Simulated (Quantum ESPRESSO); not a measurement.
## Run report: Mg$_{2}$Al$_{3}$, relaxation of cell and atoms (part 1 of 2)

System: Mg$_{2}$Al$_{3}$ (P-3m1, 5 atoms in the cell).
Method: Kohn-Sham DFT of a periodic cell, LDA with D2, PseudoDojo 0.5 SR PBE stringent, no spin polarisation (Quantum ESPRESSO 7.5).

The structure was made by swapping elements on the sites of another compound; it need not be a known phase.

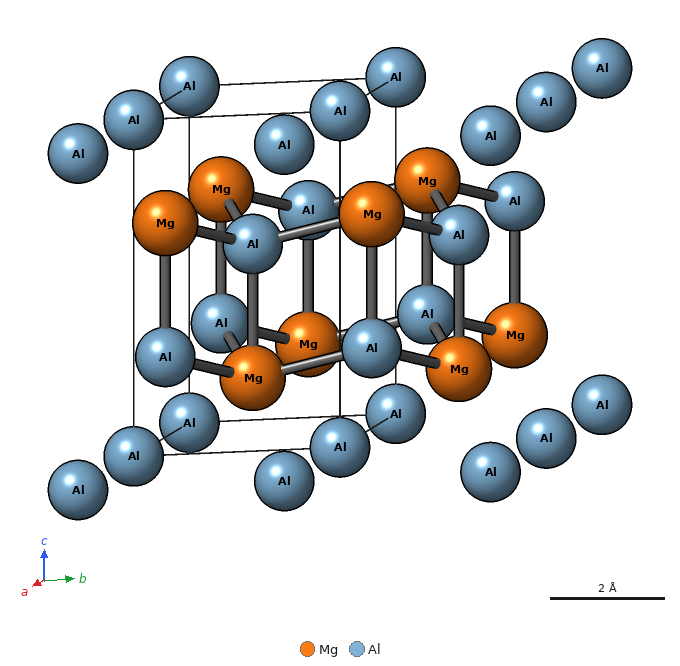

*The structure as given in the input (ball-and-stick view of the cell of the calculation, repeated 2 × 2 × 1, seen slightly off an axis).*

Input:
```
&CONTROL
  calculation = 'vc-relax'
  prefix = 'pwscf'
  outdir = './tmp'
  pseudo_dir = './pseudo'
  tprnfor = .true.
  tstress = .true.
  disk_io = 'low'
  nstep = 40
  forc_conv_thr = 0.0004
  etot_conv_thr = 1d-05
/
&SYSTEM
  ibrav = 0
  nat = 5
  ntyp = 2
  ecutwfc = 84
  nbnd = 22
  input_dft = 'pz'
  occupations = 'smearing'
  smearing = 'mv'
  degauss = 0.00999582
  vdw_corr = 'grimme-d2'
/
&ELECTRONS
  conv_thr = 1d-09
  electron_maxstep = 120
  mixing_beta = 0.5
/
&IONS
  ion_dynamics = 'bfgs'
/
&CELL
  cell_dynamics = 'bfgs'
  press = 0
  press_conv_thr = 0.3
/
ATOMIC_SPECIES
Mg    24.3050 Mg.upf
Al    26.9815 Al.upf
CELL_PARAMETERS angstrom
   3.7536466600    0.0000000000    0.0000000000
  -1.8768233300    3.2507533600    0.0000000000
   0.0000000000    0.0000000000    5.9976167100
ATOMIC_POSITIONS crystal
Mg     0.6666666700    0.3333333300    0.7509273300
Mg     0.3333333300    0.6666666700    0.2490726700
Al     0.6666666700    0.3333333300    0.3532644500
Al     0.3333333300    0.6666666700    0.6467355500
Al     0.0000000000    0.0000000000    0.0000000000
K_POINTS automatic
4 4 3 0 0 0
```

Command:
```bash
OMP_NUM_THREADS=1 pw.x -in pw.in > pw.out
```

What the program printed:
```
This program is part of the open-source Quantum ESPRESSO suite
     for quantum simulation of materials; please cite
         "P. Giannozzi et al., J. Phys.:Condens. Matter 21 395502 (2009);
         "P. Giannozzi et al., J. Phys.:Condens. Matter 29 465901 (2017);
         "P. Giannozzi et al., J. Chem. Phys. 152 154105 (2020);
          URL
     in publications or presentations arising from this work. More details at

     IMPORTANT: XC functional enforced from input :
     Exchange-correlation= PZ
                           (   1   1   0   0   0   0   0)
     Any further DFT definition will be discarded
     Please, verify this is what you really want

     Message from routine setup:
     using ibrav=0 with symmetry is DISCOURAGED, use correct ibrav instead

     G-vector sticks info
     --------------------
     sticks:   dense  smooth     PW     G-vecs:    dense   smooth      PW
     Sum        1159    1159    313                51241    51241    7547

     Using Slab Decomposition

     bravais-lattice index     =            0
     lattice parameter (alat)  =       7.0934  a.u.
     unit-cell volume          =     493.8701 (a.u.)^3
     number of atoms/cell      =            5
     number of atomic types    =            2
     number of electrons       =        29.00
     number of Kohn-Sham states=           22
     kinetic-energy cutoff     =      84.0000  Ry
     charge density cutoff     =     336.0000  Ry
     scf convergence threshold =      1.0E-09
     mixing beta               =       0.5000
     number of iterations used =            8  plain     mixing
     energy convergence thresh.=      1.0E-05
     force convergence thresh. =      4.0E-04
     press convergence thresh. =      3.0E-01
     Exchange-correlation= PZ
                           (   1   1   0   0   0   0   0)
     nstep                     =           40

     celldm(1)=   7.093364  celldm(2)=   0.000000  celldm(3)=   0.000000
     celldm(4)=   0.000000  celldm(5)=   0.000000  celldm(6)=   0.000000

     crystal axes: (cart. coord. in units of alat)
               a(1) = (   1.000000   0.000000   0.000000 )
               a(2) = (  -0.500000   0.866025   0.000000 )
               a(3) = (   0.000000   0.000000   1.597811 )

     reciprocal axes: (cart. coord. in units 2 pi/alat)
               b(1) = (  1.000000  0.577350 -0.000000 )
               b(2) = (  0.000000  1.154701  0.000000 )
               b(3) = (  0.000000 -0.000000  0.625856 )

     PseudoPot. # 1 for Mg read from file:
     Mg.upf
     Pseudo is Norm-conserving, Zval = 10.0
     Generated using ONCVPSP code by D. R. Hamann
     Using radial grid of 1510 points,  4 beta functions with:
                l(1) =   0
                l(2) =   0
                l(3) =   1
                l(4) =   1

     PseudoPot. # 2 for Al read from file:
     Al.upf
     Pseudo is Norm-conserving + core correction, Zval =  3.0
     Generated using ONCVPSP code by D. R. Hamann
     Using radial grid of 1876 points,  6 beta functions with:
                l(1) =   0
                l(2) =   0
                l(3) =   1
                l(4) =   1
                l(5) =   2
                l(6) =   2

     atomic species   valence    mass     pseudopotential
     Mg               10.00    24.30500     Mg( 1.00)
     Al                3.00    26.98150     Al( 1.00)

     12 Sym. Ops., with inversion, found

   Cartesian axes

     site n.     atom                  positions (alat units)
         1        Mg     tau(   1) = (   0.5000000   0.2886751   1.1998397  )
         2        Mg     tau(   2) = (  -0.0000000   0.5773503   0.3979710  )
         3        Al     tau(   3) = (   0.5000000   0.2886751   0.5644497  )
         4        Al     tau(   4) = (  -0.0000000   0.5773503   1.0333610  )
         5        Al     tau(   5) = (   0.0000000   0.0000000   0.0000000  )

     -------------------------------------------------
     Parameters for Dispersion (Grimme-D2) Correction:
     -------------------------------------------------
       atom      VdW radius       C_6

        Mg         2.578        198.087
        Al         3.097        374.319

     number of k points=     9  Marzari-Vanderbilt smearing, width (Ry)=  0.0100
                       cart. coord. in units 2pi/alat
        k(    1) = (   0.0000000   0.0000000   0.0000000), wk =   0.0416667
        k(    2) = (   0.0000000   0.0000000   0.2086188), wk =   0.0833333
        k(    3) = (   0.0000000   0.2886751   0.0000000), wk =   0.2500000
        k(    4) = (   0.0000000   0.2886751   0.2086188), wk =   0.2500000
        k(    5) = (   0.0000000  -0.5773503   0.0000000), wk =   0.1250000
        k(    6) = (   0.0000000  -0.5773503   0.2086188), wk =   0.2500000
        k(    7) = (   0.2500000   0.4330127   0.0000000), wk =   0.2500000
        k(    8) = (   0.2500000   0.4330127   0.2086188), wk =   0.5000000
        k(    9) = (   0.0000000   0.2886751  -0.2086188), wk =   0.2500000

     Dense  grid:    51241 G-vectors     FFT dimensions: (  45,  45,  72)

     Initial potential from superposition of free atoms

     starting charge      28.9911, renormalised to      29.0000
     Starting wfcs are   22 randomized atomic wfcs

     Self-consistent Calculation

     iteration #  1     ecut=    84.00 Ry     beta= 0.50
     Davidson diagonalization with overlap
     ethr =  1.00E-02,  avg # of iterations =  6.0

     Threshold (ethr) on eigenvalues was too large:
     Diagonalizing with lowered threshold

     Davidson diagonalization with overlap
     ethr =  3.02E-04,  avg # of iterations =  4.6

     total energy              =    -250.16154515 Ry
     estimated scf accuracy    <       0.08909105 Ry

     iteration #  2     ecut=    84.00 Ry     beta= 0.50
     Davidson diagonalization with overlap
     ethr =  3.07E-04,  avg # of iterations =  3.4

     total energy              =    -250.16896814 Ry
     estimated scf accuracy    <       0.13700494 Ry

     iteration #  3     ecut=    84.00 Ry     beta= 0.50
     Davidson diagonalization with overlap
     ethr =  3.07E-04,  avg # of iterations =  2.0

     total energy              =    -250.19101784 Ry
     estimated scf accuracy    <       0.00403058 Ry

     iteration #  4     ecut=    84.00 Ry     beta= 0.50
     Davidson diagonalization with overlap
     ethr =  1.39E-05,  avg # of iterations =  6.0

     total energy              =    -250.19128034 Ry
     estimated scf accuracy    <       0.00011625 Ry

     iteration #  5     ecut=    84.00 Ry     beta= 0.50
     Davidson diagonalization with overlap
     ethr =  4.01E-07,  avg # of iterations =  6.4

     total energy              =    -250.19129720 Ry
     estimated scf accuracy    <       0.00000445 Ry

     iteration #  6     ecut=    84.00 Ry     beta= 0.50
     Davidson diagonalization with overlap
     ethr =  1.53E-08,  avg # of iterations =  3.1

     total energy              =    -250.19129834 Ry
     estimated scf accuracy    <       0.00000020 Ry

     iteration #  7     ecut=    84.00 Ry     beta= 0.50
     Davidson diagonalization with overlap
     ethr =  6.94E-10,  avg # of iterations =  2.6

     total energy              =    -250.19129840 Ry
     estimated scf accuracy    <          5.1E-09 Ry

     iteration #  8     ecut=    84.00 Ry     beta= 0.50
     Davidson diagonalization with overlap
     ethr =  1.76E-11,  avg # of iterations =  3.7

     End of self-consistent calculation

          k = 0.0000 0.0000 0.0000 (  6435 PWs)   bands (ev):

   -66.1632 -66.1628 -32.9030 -32.9030 -32.9016 -32.9016 -32.8749 -32.8665
    -1.5487   2.4722   2.5190  10.1934  10.1934  10.9575  10.9575  12.9850
    13.1778  13.9829  13.9830  14.4409  14.4410  14.4846

          k = 0.0000 0.0000 0.2086 (  6435 PWs)   bands (ev):

   -66.1631 -66.1629 -32.9027 -32.9027 -32.9019 -32.9019 -32.8728 -32.8686
    -1.1000   0.2989   5.4341   9.3481  10.3596  10.3596  11.3238  11.3238
    12.3869  12.3869  13.2037  13.2037  13.8737  14.7804

          k = 0.0000 0.2887 0.0000 (  6442 PWs)   bands (ev):

   -66.1630 -66.1627 -32.9058 -32.9045 -32.9038 -32.9021 -32.8734 -32.8672
    -0.6797   3.2749   3.3127   6.0696   8.4737   9.0549   9.7587  11.1235
    11.7755  12.1025  13.3123  14.0425  15.1335  15.3095

          k = 0.0000 0.2887 0.2086 (  6422 PWs)   bands (ev):

   -66.1630 -66.1628 -32.9055 -32.9049 -32.9034 -32.9025 -32.8718 -32.8687
    -0.2386   1.1412   6.1467   6.4616   7.5353   8.8021   9.9568  10.1587
    11.5029  11.6209  13.1289  13.9343  16.1113  16.2286

          k = 0.0000-0.5774 0.0000 (  6420 PWs)   bands (ev):

   -66.1628 -66.1627 -32.9086 -32.9074 -32.9046 -32.9026 -32.8713 -32.8686
     1.6687   2.0319   5.5032   5.8332   5.8567   5.9560   7.7632   9.9723
    11.3036  11.3096  12.9663  13.5515  16.7296  17.2180

          k = 0.0000-0.5774 0.2086 (  6412 PWs)   bands (ev):

   -66.1628 -66.1627 -32.9084 -32.9078 -32.9041 -32.9031 -32.8706 -32.8692
     2.0230   2.4452   3.6293   3.8882   8.1280   8.2260   8.5677   9.3821
    10.6425  11.1935  12.7114  13.3325  14.0326  16.3821

          k = 0.2500 0.4330 0.0000 (  6416 PWs)   bands (ev):

   -66.1628 -66.1627 -32.9072 -32.9069 -32.9052 -32.9038 -32.8714 -32.8686
     1.0145   4.0383   4.1538   5.1823   5.3475   7.8587   8.3153   8.3532
     8.7495  13.9350  14.5064  15.8698  15.8856  17.0816

          k = 0.2500 0.4330 0.2086 (  6422 PWs)   bands (ev):

   -66.1628 -66.1627 -32.9071 -32.9070 -32.9050 -32.9043 -32.8706 -32.8692
     1.4325   2.7550   4.5217   5.0367   6.1303   6.2503   8.1392  10.8500
    11.1536  11.9865  14.3888  14.5073  14.8631  15.3898

          k = 0.0000 0.2887-0.2086 (  6422 PWs)   bands (ev):

   -66.1630 -66.1628 -32.9055 -32.9049 -32.9034 -32.9025 -32.8718 -32.8687
    -0.2398   1.1472   5.8384   6.7550   7.7764   8.8583  10.0118  10.0146
    10.2995  12.5998  13.2648  14.6914  15.5885  15.8518

     the Fermi energy is     8.9396 ev

!    total energy              =    -250.19129840 Ry
     estimated scf accuracy    <          2.4E-10 Ry
     smearing contrib. (-TS)   =       0.00049232 Ry
     internal energy E=F+TS    =    -250.19179071 Ry

     The total energy is F=E-TS. E is the sum of the following terms:
     one-electron contribution =    -183.98186398 Ry
     hartree contribution      =      94.01153689 Ry
     xc contribution           =     -37.88281954 Ry
     ewald contribution        =    -122.23064779 Ry
     Dispersion Correction     =      -0.10799629 Ry

     convergence has been achieved in   8 iterations

     Forces acting on atoms (cartesian axes, Ry/au):

     atom    1 type  1   force =    -0.00000000    0.00000000    0.12803497
     atom    2 type  1   force =     0.00000000    0.00000000   -0.12803497
     atom    3 type  2   force =     0.00000000    0.00000000    0.02726532
     atom    4 type  2   force =    -0.00000000   -0.00000000   -0.02726532
     atom    5 type  2   force =     0.00000000    0.00000000    0.00000000

     Total force =     0.185129     Total SCF correction =     0.000021

     Computing stress (Cartesian axis) and pressure

          total   stress  (Ry/bohr**3)                   (kbar)     P=      417.52
   0.00339913   0.00000000   0.00000000          500.03        0.00        0.00
   0.00000000   0.00339913   0.00000000            0.00      500.03        0.00
   0.00000000   0.00000000   0.00171643            0.00        0.00      252.50
```

Timing: the LDA+D2 cell relaxation behind this (5 atoms in its input) took 3.6 min of wall time on one thread of AMD EPYC 7R13 (Zen 3). The host was shared, so the time is rough.
